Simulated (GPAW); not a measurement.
# BaS (Fm-3m): changed settings of a GW run in GPAW

Aim: change inputs of a GW run on BaS (Fm-3m) and see what moves.

Main program and level: GPAW 26.7.0; PBE and many-body steps on it, plane waves.

## (1) Starting point

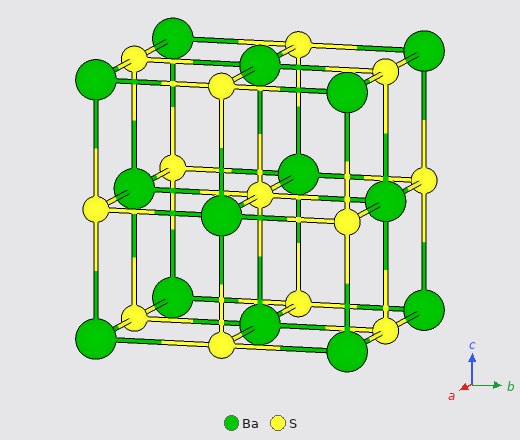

Start, viewed slightly off an axis; barium green, sulfur yellow. This picture shows the conventional cell, with its axes. Some periodic images of atoms are drawn too.

As a file:

```xyz
2
Lattice="0.0000 3.1938 3.1938 3.1937 0.0000 3.1938 3.1937 3.1938 0.0000" Properties=species:S:1:pos:R:3 pbc="T T T"
Ba    0.0000    0.0000    0.0000
S     3.1937    3.1938    3.1938
```

The cell and positions come from the Crystallography Open Database and are kept as given unless a step says otherwise. Spin-orbit coupling is left out unless a step names it.

## (2) Base

This step: GPAW 26.7.0; G0W0 on PBE, plane waves, PAW.

G0W0 replaces the xc potential by the self-energy, built once from these orbitals. Only a window of levels is corrected, while the sums run over the empty bands that the input names.

File run.py:

```python
import json
import numpy as np
from gpaw.mpi import world
from gpaw.response.g0w0 import G0W0

gw = G0W0('full.gpw',
    filename='gw',
    kpts=[0, 5],
    bands=(6, 10),
    ecut=60,
    nbands=68,
    integrate_gamma='WS',
    ppa=True)
gw.calculate()
res = {mode: {k: v for k, v in r.items() if k != 'sigma_eskwn'}
       for mode, r in gw.all_results.items()}

if world.rank == 0:
    with open('result.json', 'w') as f:
        json.dump(res, f, default=lambda x: x.tolist())
```

Command:

```
$ mpirun -n 4 gpaw python run.py
```

Numbers of over 12 decimals in the logs are rounded to 6 here.

The program printed:

```text
Using integrator: PointIntegrator
FrequencyGridDescriptor(from 0.000+0.000j to 0.000+27.211j eV, 2 points)
Nonperiodic BCs:  [False False False]
Using integrator: PointIntegrator
FrequencyGridDescriptor(from 0.000+0.000j to 0.000+27.211j eV, 2 points)
Nonperiodic BCs:  [False False False]
  ___  _ _ _
 |   || | | |
 | | || | | |
 |__ ||_____|
 |___|

BZ k-points: Symmetries present (total): 48

  [... matrices ...]
64 k-points: 4 x 4 x 4 Monkhorst-Pack grid + [1/8,1/8,1/8]
8 k-points in the irreducible part of the Brillouin zone
       k-points in crystal coordinates                weights
   0:     0.00000000    0.00000000    0.00000000          1/64
   1:     0.25000000    0.25000000    0.00000000          6/64
   2:     0.25000000    0.25000000    0.25000000          8/64
   3:     0.50000000    0.25000000   -0.25000000          6/64
   4:     0.50000000    0.25000000    0.25000000         12/64
   5:     0.50000000    0.50000000    0.00000000          3/64
   6:     0.50000000    0.50000000    0.25000000         24/64
   7:     0.50000000    0.50000000    0.50000000          4/64

Distributing spins, k-points and bands (1 x 2 x 4) over 4 processes
Number of blocks: 1

Quasi particle states:
k-points (IBZ indices): [0, 5]
Band range: (6, 10)
  [... matrices ...]
Computational parameters:
Plane wave cut-off: 60 eV
Number of bands: 68
Coulomb cutoff: None
Broadening: 0.1 eV

fxc modes: GW
Kernel: RPA
Using Godby-Needs plasmon-pole approximation:
  Fitting energy: i*E0, E0 = 1.000 Hartree
Summing all q:

Calculating screened Coulomb potential
No Coulomb truncation
FrequencyGridDescriptor(from 0.000+0.000j to 0.000+27.211j eV, 2 points)
Removing empty qpoint cache files...

Calculating chi0 body with:
    Ground state adapter containing:
    Number of spins: 1
    Number of kpoints: 64
    Number of irreducible kpoints: 8
    Number of completely occupied states: 8
    Number of partially occupied states: 8
    Occupied states memory: 1.6875 M / cpu

    Linear response parametrization:
    q_c: [0.0, 0.0, 0.0]
    Number of frequency points: 2
    Planewave cutoff: 60.0
    Number of bands: 68
    Number of planewaves: 65
    Broadening (eta): 1e-06
    comm.size: 4
    kncomm.size: 4
    blockcomm.size: 1

    Memory estimate of potentially large arrays:
        chi0_wGG: 0.128937 M / cpu
Integrating chi0 body.

Symmetries of q_c:
    Direct symmetries (Uq -> q): 48
    Indirect symmetries (TUq -> q): 0
In total 48 allowed symmetries.

  [... matrices ...]
8 groups of equivalent kpoints. 87.5% reduction.

Integral kind: response function
Integrating chi0 head and wings.

Symmetries of q_c:
    Direct symmetries (Uq -> q): 48
    Indirect symmetries (TUq -> q): 0
In total 48 allowed symmetries.

  [... matrices ...]
8 groups of equivalent kpoints. 87.5% reduction.

Integral kind: response function wings

Calculating chi0 body with:
    Ground state adapter containing:
    Number of spins: 1
    Number of kpoints: 64
    Number of irreducible kpoints: 8
    Number of completely occupied states: 8
    Number of partially occupied states: 8
    Occupied states memory: 1.6875 M / cpu

    Linear response parametrization:
[... the further q-points ...]

Results:
f:      Occupation numbers
eps:     KS-eigenvalues [eV]
vxc:     KS vxc [eV]
exx:     Exact exchange [eV]
sigma:   Self-energies [eV]
dsigma:  Self-energy derivatives
Z:       Renormalization factors
qp:      QP-energies [eV]

k-point 0 (0): (0.000, 0.000, 0.000)                GW
band       f     eps     vxc     exx   sigma  dsigma       Z      qp
                                                                   GW
   6   1.000   4.862 -14.538 -17.551   2.221  -0.267   0.789   4.237
   7   1.000   4.862 -14.538 -17.551   2.220  -0.267   0.789   4.237
   8   0.000   8.483  -9.616  -5.634  -3.524  -0.202   0.832   8.864
   9   0.000   8.753  -9.953  -5.440  -3.617  -0.203   0.831   9.498

k-point 1 (5): (0.500, 0.500, 0.000)                GW
band       f     eps     vxc     exx   sigma  dsigma       Z      qp
                                                                   GW
   6   1.000   4.732 -14.595 -17.680   2.261  -0.265   0.791   4.081
   7   1.000   4.732 -14.595 -17.680   2.262  -0.265   0.791   4.081
   8   0.000   6.994  -8.659  -4.825  -3.310  -0.198   0.835   7.431
   9   0.000  10.812 -12.593  -7.512  -3.619  -0.211   0.826  12.019
```

It took 14 s on 4 MPI ranks of Arm Neoverse V2, shared host; peak memory 1.2 GiB; 57 s of CPU time.

This step gave:

- G0W0 gap on the points computed: 3.195 eV
- least direct G0W0 gap on the computed points: 3.351 eV
- Z at the valence top: 0.7894
- Z at the conduction bottom: 0.8345
- starting gap on the mesh: 2.132 eV
- k of the valence top: 0, 0, 0
- k of the conduction bottom: 0.5, 0.5, 0

The gap on the mesh goes from 2.13 eV to 3.19 eV, a correction of +1.06 eV.

## (3) Low response cutoff

run.py: that of step 2 with these lines changed.

```diff
@@ -9,4 +9,4 @@
     bands=(6, 10),
-    ecut=60,
-    nbands=68,
+    ecut=10,
+    nbands=105,
     integrate_gamma='WS',
```

Command:

```
$ mpirun -n 4 gpaw python run.py
```

The program printed:

```text
Using integrator: PointIntegrator
FrequencyGridDescriptor(from 0.000+0.000j to 0.000+27.211j eV, 2 points)
Nonperiodic BCs:  [False False False]
Using integrator: PointIntegrator
FrequencyGridDescriptor(from 0.000+0.000j to 0.000+27.211j eV, 2 points)
Nonperiodic BCs:  [False False False]
  ___  _ _ _
 |   || | | |
 | | || | | |
 |__ ||_____|
 |___|

BZ k-points: Symmetries present (total): 48

  [... matrices ...]
64 k-points: 4 x 4 x 4 Monkhorst-Pack grid + [1/8,1/8,1/8]
8 k-points in the irreducible part of the Brillouin zone
       k-points in crystal coordinates                weights
   0:     0.00000000    0.00000000    0.00000000          1/64
   1:     0.25000000    0.25000000    0.00000000          6/64
   2:     0.25000000    0.25000000    0.25000000          8/64
[...]
6:     0.50000000    0.50000000    0.25000000         24/64
   7:     0.50000000    0.50000000    0.50000000          4/64

Distributing spins, k-points and bands (1 x 2 x 4) over 4 processes
Number of blocks: 1

Quasi particle states:
k-points (IBZ indices): [0, 5]
Band range: (6, 10)
  [... matrices ...]
Computational parameters:
Plane wave cut-off: 10 eV
Number of bands: 105
Coulomb cutoff: None
Broadening: 0.1 eV

fxc modes: GW
Kernel: RPA
Using Godby-Needs plasmon-pole approximation:
  Fitting energy: i*E0, E0 = 1.000 Hartree
Summing all q:

Calculating screened Coulomb potential
No Coulomb truncation
FrequencyGridDescriptor(from 0.000+0.000j to 0.000+27.211j eV, 2 points)
Removing empty qpoint cache files...

Calculating chi0 body with:
    Ground state adapter containing:
    Number of spins: 1
    Number of kpoints: 64
    Number of irreducible kpoints: 8
    Number of completely occupied states: 8
    Number of partially occupied states: 8
[...]
Planewave cutoff: 10.0
    Number of bands: 105
    Number of planewaves: 1
    Broadening (eta): 1e-06
    comm.size: 4
    kncomm.size: 4
    blockcomm.size: 1

    Memory estimate of potentially large arrays:
        chi0_wGG: 3.0517578125e-05 M / cpu
Integrating chi0 body.

Symmetries of q_c:
    Direct symmetries (Uq -> q): 48
    Indirect symmetries (TUq -> q): 0
In total 48 allowed symmetries.

  [... matrices ...]
8 groups of equivalent kpoints. 87.5% reduction.

Integral kind: response function
Integrating chi0 head and wings.

Symmetries of q_c:
    Direct symmetries (Uq -> q): 48
    Indirect symmetries (TUq -> q): 0
In total 48 allowed symmetries.

  [... matrices ...]
8 groups of equivalent kpoints. 87.5% reduction.

Integral kind: response function wings

Calculating chi0 body with:
    Ground state adapter containing:
    Number of spins: 1
    Number of kpoints: 64
    Number of irreducible kpoints: 8
    Number of completely occupied states: 8
    Number of partially occupied states: 8
    Occupied states memory: 1.6875 M / cpu

    Linear response parametrization:
    q_c: [0.25, 0.25, 0.0]
[... the further q-points ...]

Results:
f:      Occupation numbers
eps:     KS-eigenvalues [eV]
vxc:     KS vxc [eV]
exx:     Exact exchange [eV]
sigma:   Self-energies [eV]
dsigma:  Self-energy derivatives
Z:       Renormalization factors
qp:      QP-energies [eV]

k-point 0 (0): (0.000, 0.000, 0.000)                GW
band       f     eps     vxc     exx   sigma  dsigma       Z      qp
                                                                   GW
   6   1.000   4.862 -14.538 -17.551   2.566  -0.204   0.831   4.491
   7   1.000   4.862 -14.538 -17.551   2.566  -0.204   0.831   4.491
   8   0.000   8.483  -9.616  -5.634  -3.289  -0.185   0.844   9.069
[...]
k-point 1 (5): (0.500, 0.500, 0.000)                GW
band       f     eps     vxc     exx   sigma  dsigma       Z      qp
                                                                   GW
[...]
8   0.000   6.994  -8.659  -4.825  -3.103  -0.184   0.844   7.611
   9   0.000  10.812 -12.593  -7.512  -3.156  -0.181   0.847  12.442
```

The job ended after 23 s (4 MPI ranks; peak memory 1.2 GiB).

Numbers from this step:

```yaml
g0w0_gap_on_the_points_computed: 3.120 eV
least_direct_g0w0_gap_on_the_computed_points: 3.274 eV
z_at_the_valence_top: 0.8307
z_at_the_conduction_bottom: 0.8444
starting_gap_on_the_mesh: 2.132 eV
k_of_the_valence_top: 0, 0, 0
k_of_the_conduction_bottom: 0.5, 0.5, 0
```

## (4) Unknown kernel

This step: G0W0 with a vertex from the B3LYP kernel on PBE, plane waves, PAW.

run.py: that of step 3 with these lines changed.

```diff
@@ -9,6 +9,7 @@
     bands=(6, 10),
-    ecut=10,
+    ecut=80,
     nbands=105,
     integrate_gamma='WS',
-    ppa=True)
+    ppa=True,
+    xc='B3LYP')
 gw.calculate()
```

Command:

```
$ mpirun -n 4 gpaw python run.py
```

The program printed:

```text
Using integrator: PointIntegrator
FrequencyGridDescriptor(from 0.000+0.000j to 0.000+27.211j eV, 2 points)
Nonperiodic BCs:  [False False False]
Using integrator: PointIntegrator
FrequencyGridDescriptor(from 0.000+0.000j to 0.000+27.211j eV, 2 points)
Nonperiodic BCs:  [False False False]

--- the script ended with ---
AttributeError: 'XCFlags' object has no attribute 'xc'
```

The job ended after 13 s (4 MPI ranks; peak memory 0.56 GiB).

The run stopped with an error after 13 s.

The program's words: AttributeError: 'XCFlags' object has no attribute 'xc'

The fault put into this input: unknown kernel.

## (5) Side by side

Times are wall times on 4 MPI ranks of Arm Neoverse V2, shared host, good to a factor of about two.

```csv
run,mesh,bands,screening cutoff (eV),DFT gap (eV),gap on the mesh (eV),direct (eV),time
base,4×4×4,68,60,2.132,3.195,3.351,14 s
low response cutoff,4×4×4,105,10,2.132,3.120,3.274,23 s
```

## (6) Summary of results

- base: 3.195 eV
- low response cutoff: 3.120 eV
- known limits: not at the basis limit; no spin-orbit coupling

In words: Low response cutoff: −0.074 eV against base (keys changed: ecut_chi and nbands; the shift is their joint effect). Bands and cutoff are finite, so the gap is not at the basis limit. The miss can reach some tenths of an eV and take either sign; the mesh is an error of its own. These stock PAW sets were not made for GW. In the G0W0 runs levels were corrected at 2 k points alone, so a gap called «on the mesh» is the least over those, and an edge elsewhere would be missed. The many-body steps are scalar-relativistic: spin-orbit coupling is not in them.

[Paths, hosts, dates, memory and timing lines, banners, echoed tables and standing remarks are left out of the program output.]

[Logs are printed without paths, hosts, clocks, repeated set-up lines and the standing remarks that a program may print on its own settings, such as how far it seeks lower states.]

[Runs of the session that timed out or met a known fault of the program may be left out.]

[Hosts, paths, dates, database ids (printed as entryN), source tags and the programs' standing remarks are cut or masked in the printed files.]
